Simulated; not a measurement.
## Single-point calculation, with input and output: SnO2

SnO2 (P1, 12 atoms in the cell), computed with DFT LDA, scalar-relativistic, plane waves, PAW, no spin polarisation.

The structure derives from a Materials Project entry. It belongs to a series of runs on one base structure; here: all atoms moved at random, sigma 0.02 A a component. Figures and captions count atoms from 1; the log counts them from 0 in places.

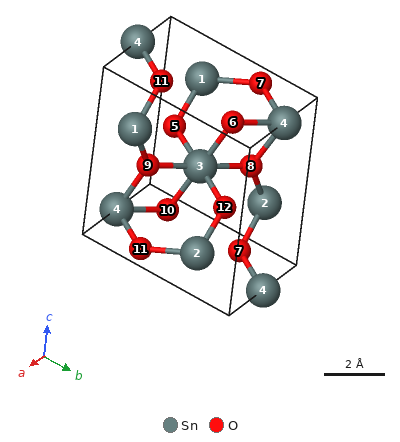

Figure 1. The structure (ball-and-stick view of the cell of the calculation, seen slightly off an axis; atoms are numbered from 1 in the order of the input). An atom can appear more than once, as a periodic image.

### Summary

- outcome: converged
- space group (tolerance 0.01 Å): P1 (1)
- electrons treated: 104
- free energy: −27960.6237 eV
- Fermi energy: 9.827 eV
- gap on the k-point mesh: 1.14 eV
- pressure: 0.24 GPa
- largest force (length of the vector): 0.888 eV/Å
- hardware: 2 threads of Intel Xeon @ 2.50GHz (Skylake/Cascade Lake), 189 GiB of memory available, shared host
- wall time: 90 s (CPU time 2.9 min)
- peak memory: 0.91 GiB

### Input file
```yaml
crystal:
  lattice:
    - [-3.1904240003, 3.3392222663, 3.3392226096]
    - [3.1904240003, -3.3392222663, 3.3392226096]
    - [3.1904240003, 3.3392222663, -3.3392226096]
  atoms:
    - { symbol: Sn, position: [0.9978828991, 0.2493027832, 0.7490759854] }
    - { symbol: Sn, position: [0.0008980236, 0.7474830951, 0.250399956] }
    - { symbol: Sn, position: [0.5028834362, 0.5028096298, 0.5004042914] }
    - { symbol: Sn, position: [0.5018609952, 0.0042283807, 0.0024239988] }
    - { symbol: O, position: [0.1905553596, 0.1850219525, 0.4921101361] }
    - { symbol: O, position: [0.6944367644, 0.7488826865, 0.9413329357] }
    - { symbol: O, position: [0.1947968163, 0.7011683178, 1.0002906379] }
    - { symbol: O, position: [0.3092470477, 0.7510556138, 0.564790725] }
    - { symbol: O, position: [0.6975514834, 0.2447911794, 0.441436238] }
    - { symbol: O, position: [0.3029818597, 0.2512619802, 0.0590049516] }
    - { symbol: O, position: [0.801857525, 0.3045388134, 0.0031919712] }
    - { symbol: O, position: [0.80504779, 0.8094555676, 0.495538173] }
basis:
  ecutwfc: 420
kpoints:
  mp_grid: { grid: [6, 6, 6] }
hamiltonian:
  xc: lda
scf:
  occupations: { method: gaussian, width: 0.05 }
output:
  forces: true
  stress: true
  eigenvalues: true
```

Launch command:
```bash
dft run input.yaml --threads 2 --pin off --max-ram 5120MiB --backend cpu --events-out ev --progress --plain --runs-dir out
```

### What the program printed
```
Engine: dft, x86_64-unknown-linux-gnu
Pseudopotentials: kind: paw
Pseudopotential: Sn, paw, valence charge 14, recommended cutoff 420 eV (normal), Sn.paw
Pseudopotential: O, paw, valence charge 6, recommended cutoff 420 eV (normal), O.paw
Functional definition: SPW92
  exchange = slater_x
  correlation = pw_c
Crystal: 12 atoms, lattice volume = 142.298 Å³
Basis set: ecut = 420 eV, 2795 PW (Γ)
Bands: 64, of which v1, the nominal top of the filled ones, is band 52 counted from 1 (51 counted from 0)
Symmetry: 1 space group operations
Space group: P1 (ITA 1), of the structure as read, at distance tolerance 5.2e-5 Å
k-points: 112 of 216 (time reversal used)
Non-local potential: Sn, projectors of the file, l = 0: 2, l = 1: 2, l = 2: 2, l = 3: 2
Non-local potential: O, projectors of the file, l = 0: 2, l = 1: 2, l = 2: 1
PAW form: soft (Blöchl's): semilocal exchange-correlation on the pseudo side does not see the compensation charge
PAW frozen core: Sn, regenerated for the run's functional, and the local potential with it (the file was generated under x = pbe(κ = 0.804, μ = 0.2195149727645171), c = pbe(β = 0.06672455060314922))
PAW frozen core: O, regenerated for the run's functional, and the local potential with it (the file was generated under x = pbe(κ = 0.804, μ = 0.2195149727645171), c = pbe(β = 0.06672455060314922))
PAW one-centre angular grid: Sn, 590 points (default); XC on 64 Gauss nodes
PAW one-centre angular grid: O, 110 points (default); XC on 64 Gauss nodes
Initial density: superposition of atomic densities (neutral atoms: chi_scale 0, normalization atom), corrected by the library's trained network
Initial wavefunctions: pseudopotential atomic-orbital guess
Functional: x = slater, c = lda
SCF iter   1: F=—  HF=-27960.752131 eV  |F-HF|=—  |Δ(HF+E_count)|=         —  Δρ=1.90e-2  dr2=4.28e-1  ethr=1.77e-3  ⟨swp⟩=6.1  Hψ=29539  notcnv=0  defer=123
preconditioner: auto → Resta (q_TF=auto, 2.589 Å⁻¹)  ε∞=3.7  [insulator: Δε(μ)=0.970 eV  Ē_g=19.423 eV  σ=0.050 eV  W_gap=1.00  n_scr=42 (ndim 8)  ℏωp=31.7 eV  f_vac=0.024  D(μ)=0.00/eV (n_scr^D=0)  ε∞_Penn≈3.7]
SCF iter   2: F=—  HF=-27960.629576 eV  |F-HF|=—  |Δ(HF+E_count)|=   1.23e-1  Δρ=4.99e-3  dr2=1.39e-2  ethr=4.11e-4  ⟨swp⟩=2.0  Hψ=11068  notcnv=0  defer=720
SCF iter   3: F=—  HF=-27960.624843 eV  |F-HF|=—  |Δ(HF+E_count)|=   4.73e-3  Δρ=2.16e-3  dr2=3.42e-3  ethr=1.33e-5  ⟨swp⟩=2.3  Hψ=10642  notcnv=0  defer=384
automatic band count: iteration 3 solves 61 bands in place of 64: the levels show a gap, and the empty bands left out lie too high to hold charge; the band table lists the bands solved (type scf.n_extra_bands for more)
SCF iter   4: F=—  HF=-27960.623715 eV  |F-HF|=—  |Δ(HF+E_count)|=   1.13e-3  Δρ=3.80e-4  dr2=1.66e-4  ethr=3.29e-6  ⟨swp⟩=2.0  Hψ=12088  notcnv=0  defer=384
SCF iter   5: F=—  HF=-27960.623701 eV  |F-HF|=—  |Δ(HF+E_count)|=   1.40e-5  Δρ=1.29e-4  dr2=1.79e-5  ethr=1.59e-7  ⟨swp⟩=2.0  Hψ=8737  notcnv=0  defer=384
SCF iter   6: F=—  HF=-27960.623700 eV  |F-HF|=—  |Δ(HF+E_count)|=   3.06e-7  Δρ=6.76e-5  dr2=5.27e-6  ethr=1.72e-8  ⟨swp⟩=2.1  Hψ=9652  notcnv=0  defer=384
SCF iter   7: F=—  HF=-27960.623700 eV  |F-HF|=—  |Δ(HF+E_count)|=   5.08e-7  Δρ=2.01e-5  dr2=5.36e-7  ethr=5.07e-9  ⟨swp⟩=2.0  Hψ=8210  notcnv=0  defer=384
SCF iter   8: F=—  HF=-27960.623700 eV  |F-HF|=—  |Δ(HF+E_count)|=   1.19e-8  Δρ=1.05e-5  dr2=1.29e-7  ethr=9.62e-11  ⟨swp⟩=12.5  Hψ=30009  notcnv=0
SCF iter   9: F=-27960.623700 eV  HF=-27960.623700 eV  |F-HF|=2.18e-10  |Δ(HF+E_count)|=   2.70e-8  Δρ=1.13e-6  dr2=1.49e-9  ethr=9.62e-11  ⟨swp⟩=5.0  Hψ=23252  notcnv=0
SCF 1 converged in 9 iterations: F = -27960.623700 eV  dr2 = 1.49e-9
  greatest PAW one-centre occupation: 0.998 electrons in one spin orbital (limit 2), on the Sn atom at site 3 (counted from 0), in its partial waves of l = 2
```

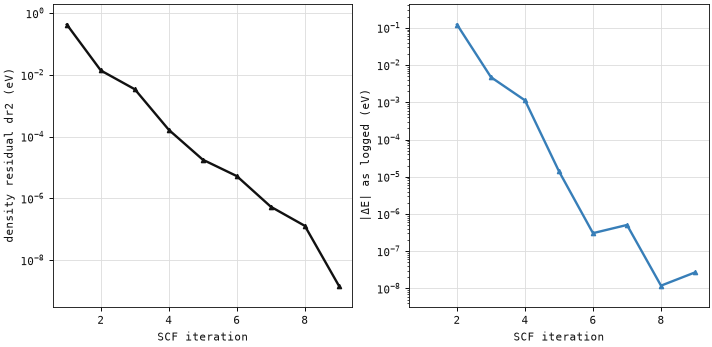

Figure 2. Convergence of the self-consistent field: density residual dr2 and size of the energy change against the SCF iteration. The residual falls at every step.

```
SCF converged after 9 iterations
Free energy (F): -27960.623700 eV
Harris-Foulkes:  -27960.623700 eV  (|F-HF|=2.18e-10)
Internal energy: -27960.623700 eV  (E = F + TS)
E sigma→0 (E₀):  -27960.623700 eV
Fermi energy:    9.826816 eV
--- Per-component energies (eV) ---
  E_band       = -254.402401
  E_kinetic    = 2163.430284
  E_local      = -5703.889202  (includes V_loc(G=0)·N_el)
  E_nonlocal   = 302.186076
  E_hartree    = 2951.326952
  E_xc         = -2084.234122
  E_vxc        = -1129.149750  (∫ρ·V_xc dr)
  E_paw        = -17205.584867  (= ΣΔE_a)
  E_vpaw       = -1789.654928  (= ΣTr[D̂ρ^β])
  E_aug_tail   = 0.020306  (compensation charges beyond the density's cutoff)
  E_ewald      = -8386.354092
  E_core_change = 2.474965  (= ΣΔE_core)
  E_smearing   = -0.000000  (= −TS)
  E_closure    = -0.000000  (closes the sum)
  Σ components = -27960.623700   (vs F -27960.623700, Δ=0.00e0)
--- Forces (eV/Å), atoms counted from 1 ---
  atom   1  Sn     0.07611717     0.29587719     0.44317345
  atom   2  Sn     0.01237401    -0.08841445     0.17064700
  atom   3  Sn    -0.01719142     0.26307728    -0.40412606
  atom   4  Sn    -0.31608915     0.15475969    -0.44371496
  atom   5  O      0.59173260     0.13913096     0.46262112
  atom   6  O      0.05375271     0.16436465    -0.05179557
  atom   7  O     -0.35274488     0.11096185    -0.70968963
  atom   8  O     -0.32700591    -0.68709824     0.02721897
  atom   9  O      0.69460228    -0.39202991     0.05121262
  atom  10  O     -0.11633273    -0.07607690     0.12743770
  atom  11  O     -0.24056515    -0.01943600     0.85465132
  atom  12  O     -0.05864965     0.13488232    -0.52763601
  max |Σ_I F_I| component: 1.56e-6 eV/Å
--- Stress (GPa, compression-positive) ---
        0.232582       0.814411       0.351676
        0.814411       0.069747      -0.002646
        0.351676      -0.002646       0.425173
  P = ⅓ Tr σ = 0.2425 GPa (2.425 kbar)
--- Band table (eV; the first three rows and the last of 112) ---
  k-point 0: bands = ["-11.7876", "-11.5160", "-11.5044", "-11.0678", "-11.0520", "-11.0024", "-10.7266", "-10.7169", "-10.6971", "-10.6181", "-10.5976", "-10.5906", "-10.5561", "-10.5114", "-10.4637", "-10.4531", "-10.4400", "-10.4299", "-10.4289", "-10.4246", "-9.5525", "-7.6191", "-7.5991", "-7.5268", "-7.5149", "-6.1743", "-6.1370", "-5.7265", "0.8911", "1.0600", "1.1076", "4.0853", "4.0950", "5.0383", "5.0570", "5.1919", "6.0318", "6.5735", "6.6299", "6.8086", "6.8636", "7.1715", "7.3220", "7.9774", "7.9831", "8.2272", "8.2652", "8.3828", "8.4192", "8.4618", "8.4726", "9.2570", "10.3967", "13.8919", "13.9656", "15.2106", "15.3268", "15.3601", "17.8906", "17.9215", "19.3404"]
  k-point 1: bands = ["-11.7337", "-11.5332", "-11.4736", "-11.0807", "-11.0126", "-10.9673", "-10.7861", "-10.7682", "-10.7077", "-10.6329", "-10.5951", "-10.5873", "-10.5500", "-10.5115", "-10.4749", "-10.4643", "-10.4570", "-10.4445", "-10.4348", "-10.4312", "-9.4739", "-7.7231", "-7.5352", "-7.4945", "-7.4690", "-6.2673", "-6.1371", "-5.8062", "1.0068", "1.2576", "1.3654", "4.2903", "4.2956", "4.8413", "5.1098", "5.2552", "5.5944", "6.1454", "6.4543", "6.5045", "6.7685", "7.3817", "7.5758", "7.6747", "7.7486", "8.1590", "8.2354", "8.3095", "8.3577", "8.4266", "8.4893", "9.1403", "11.1847", "14.0903", "14.1727", "15.2515", "15.7208", "15.7553", "17.8243", "18.1213", "18.8912"]
  k-point 2: bands = ["-11.6048", "-11.5198", "-11.3553", "-11.1692", "-11.1095", "-10.9579", "-10.8555", "-10.8177", "-10.6762", "-10.6300", "-10.5888", "-10.5804", "-10.5346", "-10.5220", "-10.5117", "-10.5101", "-10.4665", "-10.4591", "-10.4533", "-10.4362", "-9.2108", "-8.1846", "-7.4700", "-7.3134", "-7.2367", "-6.5104", "-6.1255", "-5.9639", "1.3149", "1.6753", "2.0978", "4.0859", "4.5784", "4.8539", "4.8692", "5.2489", "5.3313", "5.6397", "6.1134", "6.2784", "6.5678", "6.9169", "7.1906", "7.6533", "7.8493", "8.0114", "8.0753", "8.2513", "8.3441", "8.4573", "8.5519", "8.9295", "12.5493", "14.2928", "14.7055", "15.4010", "16.5880", "16.7188", "17.7347", "18.3581", "18.4990"]
  k-point 111: bands = ["-11.5409", "-11.5284", "-11.4990", "-11.4802", "-11.0397", "-11.0247", "-10.7193", "-10.7153", "-10.6976", "-10.6840", "-10.5945", "-10.5702", "-10.5532", "-10.5129", "-10.4580", "-10.4561", "-10.4526", "-10.4377", "-10.4355", "-10.4239", "-7.8213", "-7.7887", "-7.7538", "-7.7278", "-7.6020", "-7.5932", "-6.0839", "-6.0449", "1.8307", "1.8683", "3.6792", "3.7075", "4.8849", "4.8977", "5.2206", "5.2588", "5.4309", "5.4367", "6.1220", "6.1472", "6.5222", "6.5503", "7.1929", "7.2184", "7.4940", "7.5299", "7.8707", "7.9041", "7.9747", "7.9888", "8.3382", "8.3523", "13.9064", "13.9735", "15.2317", "15.3733", "16.5530", "16.5905", "18.7052", "18.8143", "19.6464"]
```

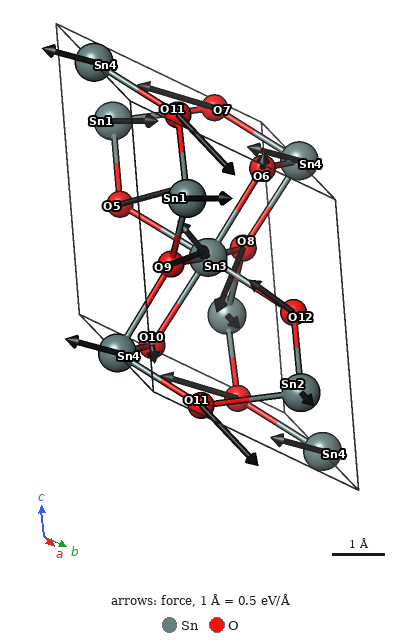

Figure 3. Forces on the atoms as black arrows (ball-and-stick view of the cell of the calculation, seen slightly off an axis; atoms are numbered from 1 in the order of the input). The largest act on O11 (0.89 eV/Å); O7, O9 (0.80 eV/Å); O5, O8 (0.76 eV/Å); Sn4 (0.57 eV/Å), among others. The geometry is not a stationary point of this energy.
